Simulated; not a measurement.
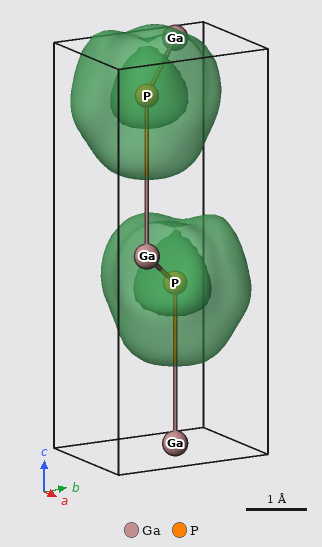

The picture shows: GaP. Isosurface of the ELF at 0.65 (green), seen at an oblique angle. Only the valence region is drawn (cores and ρ < 0.01 e/Å³ removed). Sticks mark near contacts.

Space group P6₃mc; a structure from a database of computed crystals, not necessarily the ambient phase; changed on purpose from its base cell (shift of P3 along [0 0 1], its symmetry partners moved alike: +0.141 A in the relaxed cell; c/a of the conventional cell at fixed volume 1.8628); not relaxed (largest force 1.3 eV/Å); computed pressure about 5 GPa in this cell.

The calculation used DFT PBEsol, scalar-relativistic, plane waves, PAW.

In a PAW calculation such maps are meaningful between the atoms, not at the nuclei.

### Describe the localisation domains.

The surface consists of two regions on P in which the atom's valence shell and bonds are merged, counted in one cell of 4 atoms. Any copies at cell faces, edges or corners count once. Profiles from the grid: Ga–P (2.24 Å): the ELF peaks at about 0.90 in the valence shell of P, 0.8 Å from its nucleus, and is about 0.75 at the midpoint.

### Does the calculation give a band gap?

It is gapped, with a Kohn–Sham gap of 1.4 eV on the k-point mesh, an upper bound to the gap of this method.

The PBEsol single point behind this (4 atoms in its input) took 4 s on one thread of Intel Xeon 6975P-C (Granite Rapids), with a peak memory of 0.39 GiB. The command was `dft run input.yaml --threads 1 --pin off --max-ram 2048MiB --backend cpu --events-out ev --progress --plain --runs-dir out`. The host was shared, and the program was a development build.
